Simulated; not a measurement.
**Run report: Ge, single-point calculation**

Ge (4 atoms in the cell), computed with DFT, PBE, plane waves, PAW, spin-polarised.

The structure derives from an entry of the Crystallography Open Database.

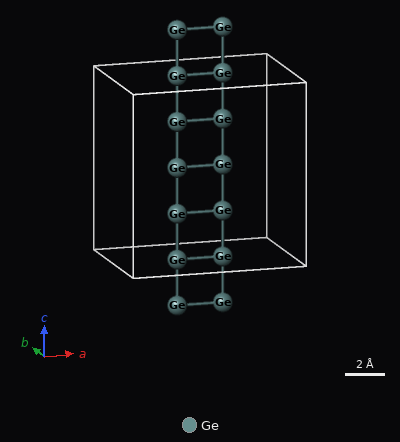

The structure as given in the input (ball-and-stick view of the 2 repeat of the cell, with the vacuum cut short, seen slightly off an axis; bonded neighbours outside the cell are drawn too). Near neighbours in the crystal (not all of them lie inside the picture): Ge has 3 Ge at 2.48 to 2.51 Å.

The input
```yaml
crystal:
  lattice:
    - [11.4, 0.0, 0.0]
    - [0.0, 9.3, 0.0]
    - [0.0, 0.0, 4.9513661951]
  atoms:
    - { symbol: Ge, position: [0.3900793877, 0.5, 0.0], spin: 0.5 }
    - { symbol: Ge, position: [0.3900793877, 0.5, 0.5], spin: 0.5 }
    - { symbol: Ge, position: [0.6099206123, 0.5, 0.0], spin: 0.5 }
    - { symbol: Ge, position: [0.6099206123, 0.5, 0.5], spin: 0.5 }
basis:
  ecutwfc: 420
kpoints:
  mp_grid: { grid: [1, 1, 14] }
hamiltonian:
  xc: pbe
scf:
  occupations: { method: gaussian, width: 0.05 }
  lower_state_search: light
output:
  forces: true
  eigenvalues: true
  stress: true
magnetization:
  spin_polarized: true
```

Hardware: 2 threads of Intel Xeon @ 2.50GHz (Skylake/Cascade Lake), 189 GiB of memory available, shared host.

Launch command:
```bash
dft run input.yaml --threads 2 --pin off --max-ram 5120MiB --backend cpu --events-out ev --progress --plain --runs-dir out
```

Log
```
Engine: dft, x86_64-unknown-linux-gnu
Pseudopotentials: kind: paw
Pseudopotential: Ge, paw, valence charge 14, recommended cutoff 420 eV (normal), Ge.paw
Functional definition: PBE
  parameter kappa = 0.804
  parameter beta = 0.06672455060314922
  exchange = pbe_x(kappa = kappa, mu = beta*pi^2/3)
  correlation = pbe_c(beta = beta)
Crystal: 4 atoms, lattice volume = 524.944 Å³
Basis set: ecut = 420 eV, 10237 PW (Γ), exchange–correlation on 160×128×72 points (8 copies of the dense FFT grid, shifted against one another)
Bands: 35, of which v1, the nominal top of the filled ones, is band 28 counted from 1 (27 counted from 0)
Symmetry: 16 space group operations
Space group: Pmmm (ITA 47), of the structure as read, at distance tolerance 8.1e-5 Å
Magnetic group: BNS 47.249 (UNI 347), of the structure as read, at distance tolerance 8.1e-5 Å
k-points: 8 of 14
Non-local potential: Ge, projectors of the file, l = 0: 2, l = 1: 2, l = 2: 3, l = 3: 1
PAW form: soft (Blöchl's): semilocal exchange-correlation on the pseudo side does not see the compensation charge
PAW one-centre angular grid: Ge, 590 points (default); XC on 64 Gauss nodes
Initial density: superposition of atomic densities (neutral atoms: chi_scale 0, normalization atom)
Starting moments: Σ|m| = 2 μB on 4 of 4 sites
Initial wavefunctions: pseudopotential atomic-orbital guess
Functional: x = pbe(κ = 0.804, μ = 0.2195149727645171), c = pbe(β = 0.06672455060314922)
iter 1 solved again at ethr=2.35e-3 eV; its pass at ethr=3.10e-3 eV (dr2=1.32e0 eV) is discarded
SCF iter   1: F=—  HF=-17176.404755 eV  |F-HF|=—  |Δ(HF+E_count)|=         —  Δρ=2.11e-2 (↑2.04e-2 ↓2.11e-2)  dr2=1.33e0  dr2_m=1.94e0  M=0.323 μB ∫|m|=0.324 μB  β_m=0.30  ethr=2.35e-3  ⟨swp⟩=1.0  Hψ=2964  notcnv=0
preconditioner: auto → Resta (q_TF=auto, 1.879 Å⁻¹)  ε∞=1.7  [insulator: Δε(μ)=0.096 eV  Ē_g=7.725 eV  σ=0.050 eV  W_gap=0.62  n_scr=64 (ndim 8)  ℏωp=6.5 eV  f_vac=0.700  D(μ)=4.54/eV (n_scr^D=10)  ε∞_Penn≈1.7  vacuum switching on, ρ_ref=4.3e-3 e/Å³]
spin=Collinear: Resta preconditioning applied to the charge; magnetization (m = ρ↑ − ρ↓) channel mixes plain (no charge-response kernel on spin).
SCF iter   2: F=—  HF=-17176.212526 eV  |F-HF|=—  |Δ(HF+E_count)|=   1.92e-1  Δρ=1.48e-2 (↑1.43e-2 ↓1.48e-2)  dr2=3.83e-1  dr2_m=9.67e-1  M=0.190 μB ∫|m|=0.194 μB  β_m=0.30  ethr=2.35e-3  ⟨swp⟩=2.6  Hψ=768  notcnv=0
SCF iter   3: F=—  HF=-17176.164001 eV  |F-HF|=—  |Δ(HF+E_count)|=   4.85e-2  Δρ=1.03e-2 (↑9.87e-3 ↓1.03e-2)  dr2=3.93e-2  dr2_m=4.82e-1  M=0.128 μB ∫|m|=0.136 μB  β_m=0.30  ethr=6.84e-4  ⟨swp⟩=2.8  Hψ=866  notcnv=0  defer=12
SCF iter   4: F=—  HF=-17176.186383 eV  |F-HF|=—  |Δ(HF+E_count)|=   2.24e-2  Δρ=7.20e-3 (↑6.91e-3 ↓7.20e-3)  dr2=1.71e-3  dr2_m=2.39e-1  M=0.118 μB ∫|m|=0.126 μB  β_m=0.30  ethr=7.02e-5  ⟨swp⟩=2.2  Hψ=789  notcnv=0  defer=18
SCF iter   5: F=—  HF=-17176.199641 eV  |F-HF|=—  |Δ(HF+E_count)|=   1.33e-2  Δρ=5.04e-3 (↑4.91e-3 ↓5.04e-3)  dr2=4.94e-4  dr2_m=1.19e-1  M=0.109 μB ∫|m|=0.116 μB  β_m=0.30  ethr=3.06e-6  ⟨swp⟩=2.7  Hψ=981  notcnv=0  defer=19
SCF iter   6: F=—  HF=-17176.205723 eV  |F-HF|=—  |Δ(HF+E_count)|=   6.08e-3  Δρ=3.52e-3 (↑3.52e-3 ↓3.48e-3)  dr2=1.31e-5  dr2_m=5.90e-2  M=0.100 μB ∫|m|=0.108 μB  β_m=0.30  ethr=8.83e-7  ⟨swp⟩=2.0  Hψ=864  notcnv=0  defer=19
SCF iter   7: F=—  HF=-17176.208727 eV  |F-HF|=—  |Δ(HF+E_count)|=   3.00e-3  Δρ=2.47e-3 (↑2.47e-3 ↓2.47e-3)  dr2=2.73e-6  dr2_m=2.93e-2  M=0.093 μB ∫|m|=0.100 μB  β_m=0.30  ethr=2.34e-8  ⟨swp⟩=2.0  Hψ=841  notcnv=0  defer=19
Mixer restart at iter 7: flushing history
spin-set hold released at iteration 7 (site moments contracting): the magnetisation degrees of freedom join the quasi-Newton model from the next iteration; the mixer history was flushed
SCF iter   8: F=—  HF=-17176.210256 eV  |F-HF|=—  |Δ(HF+E_count)|=   1.53e-3  Δρ=1.74e-3 (↑1.74e-3 ↓1.74e-3)  dr2=1.44e-6  dr2_m=1.46e-2  M=0.086 μB ∫|m|=0.093 μB  β_m=0.65  ethr=4.87e-9  ⟨swp⟩=2.6  Hψ=1005  notcnv=0  defer=19
SCF iter   9: F=—  HF=-17176.211929 eV  |F-HF|=—  |Δ(HF+E_count)|=   1.67e-3  Δρ=4.96e-5 (↑4.96e-5 ↓4.95e-5)  dr2=7.62e-8  dr2_m=1.18e-5  M=0.060 μB ∫|m|=0.066 μB  β_m=0.82  ethr=2.57e-9  ⟨swp⟩=3.2  Hψ=1174  notcnv=0  defer=20
SCF iter  10: F=—  HF=-17176.212000 eV  |F-HF|=—  |Δ(HF+E_count)|=   7.10e-5  Δρ=3.79e-5 (↑3.77e-5 ↓3.79e-5)  dr2=4.05e-8  dr2_m=6.87e-6  M=0.050 μB ∫|m|=0.056 μB  β_m=0.91  ethr=1.36e-10  ⟨swp⟩=4.0  Hψ=1187  notcnv=0  defer=20
SCF iter  11: F=—  HF=-17176.212072 eV  |F-HF|=—  |Δ(HF+E_count)|=   7.18e-5  Δρ=2.13e-5 (↑2.13e-5 ↓2.08e-5)  dr2=5.07e-7  dr2_m=2.10e-6  M=0.031 μB ∫|m|=0.035 μB  β_m=0.96  ethr=7.23e-11  ⟨swp⟩=13.2  Hψ=2909  notcnv=0
SCF iter  12: F=—  HF=-17176.212104 eV  |F-HF|=—  |Δ(HF+E_count)|=   3.20e-5  Δρ=1.07e-5 (↑9.71e-6 ↓1.07e-5)  dr2=1.64e-6  dr2_m=3.90e-7  M=0.014 μB ∫|m|=0.016 μB  β_m=0.82  ethr=7.23e-11  ⟨swp⟩=4.4  Hψ=1568  notcnv=0
SCF iter  13: F=—  HF=-17176.212111 eV  |F-HF|=—  |Δ(HF+E_count)|=   6.99e-6  Δρ=1.79e-6 (↑1.79e-6 ↓1.74e-6)  dr2=1.24e-9  dr2_m=1.48e-8  M=0.003 μB ∫|m|=0.003 μB  β_m=0.89  ethr=7.23e-11  ⟨swp⟩=4.4  Hψ=2731  notcnv=0
SCF iter  14: F=—  HF=-17176.212111 eV  |F-HF|=—  |Δ(HF+E_count)|=   2.71e-7  Δρ=3.26e-7 (↑3.14e-7 ↓3.26e-7)  dr2=6.04e-10  dr2_m=2.58e-10  M=0.000 μB ∫|m|=0.000 μB  β_m=0.77  ethr=2.21e-12  ⟨swp⟩=6.0  Hψ=2101  notcnv=0
SCF iter  15: F=—  HF=-17176.212111 eV  |F-HF|=—  |Δ(HF+E_count)|=   1.77e-9  Δρ=1.30e-7 (↑1.29e-7 ↓1.30e-7)  dr2=4.31e-11  dr2_m=7.12e-11  M=0.000 μB ∫|m|=0.000 μB  β_m=0.84  ethr=1.08e-12  ⟨swp⟩=4.0  Hψ=1407  notcnv=0
SCF iter  16: F=-17176.212111 eV  HF=-17176.212111 eV  |F-HF|=1.82e-11  |Δ(HF+E_count)|=  4.44e-10  Δρ=3.19e-8 (↑3.00e-8 ↓3.19e-8)  dr2=8.54e-13  dr2_m=4.43e-12  M=-0.000 μB ∫|m|=0.000 μB  ethr=1.00e-12  ⟨swp⟩=4.0  Hψ=1386  notcnv=0
SCF 1 converged in 16 iterations: F = -17176.212111 eV  dr2 = 8.54e-13
  greatest PAW one-centre occupation: 0.998 electrons in one spin orbital (limit 2), on the Ge atom at site 3 (counted from 0), in its partial waves of l = 2
```

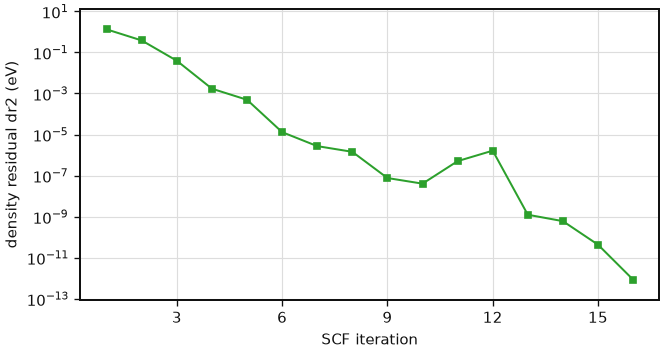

Convergence of the self-consistent field: density residual dr2 against the SCF iteration. The residual falls unevenly and jumps up by a factor of two or more 2 times on the way down.

```
WARN: the starting moments were not kept: the SCF closed with an absolute magnetisation of 3.7e-5 μB, where they sum to 2 μB in size (4 sites). That is at most 0.1 of that sum. Measured as dr2_m measures the in/out step, that magnetisation stands 5.2e-11 eV from none, at or under the dr2_threshold of 1.0e-7 eV: it is no larger than a step whose dr2_m would equal this threshold. The system may hold no moment; this SCF shows only that its start led to no more than that. To try another start: raise the starting moments (crystal.atoms[].spin, magnetization.per_species, magnetization.initial_magnetization, or on a non-collinear deck that types none of these the spinor_matrix: blocks that start its atoms; where the total moment is fixed, keep their sum and leave initial_magnetization as it is; typed ones take the place of any that the run laid by itself, positive ones on a crystal's lanthanoids without a Hubbard term where scf.initial_density.shell_occupations: [] is typed) or, if the notice of its spin-set hold's release reads "site moments contracting" or "site moments show no strong build", lengthen the hold (scf.mixing.spin_hold: { on: { confirm: 4 } }). Each may lead to a state that holds a moment. A second SCF, from the converged charge density, with the starting moments and any scf.initial_density.shell_occupations laid on it anew, would have followed, and was not run: the deck does not ask for one (magnetization.retry_lost_moments is false, the default). To let it run, set magnetization.retry_lost_moments: true and run the deck again, where that key's refused combinations let it; where memory then withholds it, that run's warning says so.
SCF converged after 16 iterations
Magnetization: -0.0000 μB (28.0000 up, 28.0000 down)
Absolute magnetization: 0.0000 μB (∫|ρ↑−ρ↓|, with the PAW one-centre terms)
Spin contamination: 0.0000 ħ² per cell (⟨S²⟩ above its minimum at these occupations)
Per-site moments (μB) at R_I (Å): [(-2.5785178668506656e-6, 1.0212192777393752), (-2.578517866740851e-6, 1.0212192777393752), (-2.5785178667771732e-6, 1.0212192777393752), (-2.5785178667743865e-6, 1.0212192777393752)]
Free energy (F): -17176.212111 eV
Harris-Foulkes:  -17176.212111 eV  (|F-HF|=1.82e-11)
Internal energy: -17176.208069 eV  (E = F + TS)
E sigma→0 (E₀):  -17176.210090 eV
Entropy (-TS):   -0.004042 eV (-1.010 meV/atom)
Fermi energy:    -2.109472 eV
--- Per-component energies (eV) ---
  E_band       = -1183.819289
  E_kinetic    = 437.861194
  E_local      = -21856.689320  (includes V_loc(G=0)·N_el)
  E_nonlocal   = 1663.901294
  E_hartree    = 10027.261971
  E_xc         = -297.739074
  E_vxc        = -251.598344  (∫ρ·V_xc dr)
  E_paw        = -8068.544828  (= ΣΔE_a)
  E_vpaw       = -1231.819272  (= ΣTr[D̂ρ^β])
  E_aug_tail   = 0.001281  (compensation charges beyond the density's cutoff)
  E_ewald      = 917.739412
  E_smearing   = -0.004042  (= −TS)
  E_closure    = 0.000000  (closes the sum)
  Σ components = -17176.212111   (vs F -17176.212111, Δ=0.00e0)
--- Forces (eV/Å), atoms counted from 1 ---
  atom   1  Ge    -0.00027786    -0.00000000     0.00000000
  atom   2  Ge    -0.00027786     0.00000000     0.00000000
  atom   3  Ge     0.00027786     0.00000000     0.00000000
  atom   4  Ge     0.00027786    -0.00000000     0.00000000
  max |Σ_I F_I| component: 1.08e-19 eV/Å
--- Stress (GPa, compression-positive) ---
       -0.010861       0.000000       0.000000
        0.000000       0.026297       0.000000
        0.000000       0.000000       0.002279
  P = ⅓ Tr σ = 0.0059 GPa (0.059 kbar)
--- Band table (eV; the first three rows and the last of 16) ---
  k-point 0 ↑: bands = ["-27.0455", "-27.0027", "-26.8888", "-26.8640", "-26.8619", "-26.8522", "-26.8483", "-26.8152", "-26.7950", "-26.7925", "-26.7387", "-26.7217", "-26.7116", "-26.7073", "-26.7058", "-26.6983", "-26.6920", "-26.6463", "-26.6167", "-26.5437", "-13.5008", "-10.9249", "-8.0601", "-6.4792", "-5.0984", "-4.9624", "-4.5651", "-4.4501", "-2.3953", "-0.5138", "-0.0336", "0.1614", "1.1155", "1.9647", "2.2019"]
  k-point 1 ↑: bands = ["-27.0404", "-26.9973", "-26.8866", "-26.8620", "-26.8614", "-26.8502", "-26.8487", "-26.8149", "-26.7932", "-26.7928", "-26.7385", "-26.7219", "-26.7122", "-26.7081", "-26.7070", "-26.7005", "-26.6941", "-26.6482", "-26.6218", "-26.5487", "-13.4703", "-10.8949", "-8.4308", "-6.0476", "-5.7236", "-4.9311", "-4.4183", "-3.8770", "-2.3634", "-0.6451", "-0.0032", "-0.0011", "1.1462", "1.9957", "2.0422"]
  k-point 2 ↑: bands = ["-27.0254", "-26.9817", "-26.8801", "-26.8601", "-26.8560", "-26.8497", "-26.8444", "-26.8141", "-26.7937", "-26.7878", "-26.7379", "-26.7226", "-26.7150", "-26.7144", "-26.7067", "-26.7060", "-26.7001", "-26.6537", "-26.6369", "-26.5635", "-13.3787", "-10.8050", "-9.0964", "-6.4923", "-5.2015", "-4.8375", "-4.3230", "-2.9205", "-2.2680", "-0.9826", "-0.4059", "0.0877", "1.2381", "1.6425", "2.0888"]
  k-point 7 ↓: bands = ["-26.8778", "-26.8778", "-26.8116", "-26.8116", "-26.8041", "-26.8041", "-26.8000", "-26.8000", "-26.7947", "-26.7947", "-26.7817", "-26.7817", "-26.7728", "-26.7728", "-26.7302", "-26.7302", "-26.7212", "-26.7212", "-26.6831", "-26.6831", "-11.9939", "-11.9939", "-9.4391", "-9.4391", "-3.4984", "-3.4984", "-2.9286", "-2.9286", "-0.8716", "-0.8716", "0.6337", "0.6337", "1.2930", "1.2930", "2.6690"]
```

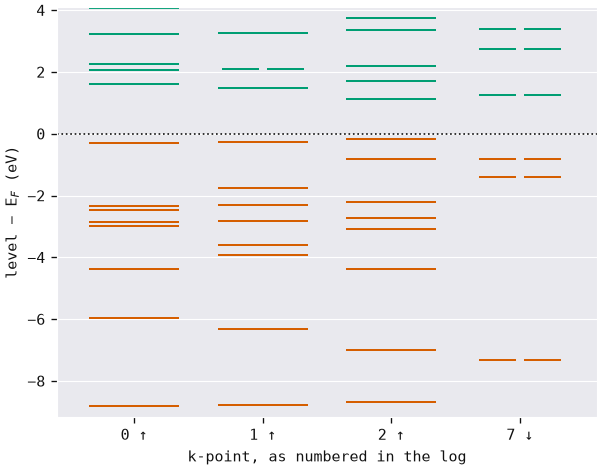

Kohn–Sham levels near the Fermi level (dotted) at the few k-points that the log prints; levels within 0.02 eV of each other stand side by side. The system is metallic on the full mesh.

Key numbers

```csv
quantity,value
outcome,converged
electrons treated,56
free energy,−17176.2121 eV
Fermi energy,−2.109 eV
gap on the k-point mesh,none (metallic)
net moment of the cell,0.00 μB
integrated absolute moment,0.00 μB
largest force (length of the vector),under 0.001 eV/Å
wall time,48 s (CPU time 87 s)
peak memory,0.84 GiB
```

Settings chosen away from the usual ones: scf.lower_state_search set to light. The program warns: some starting moments were not kept.
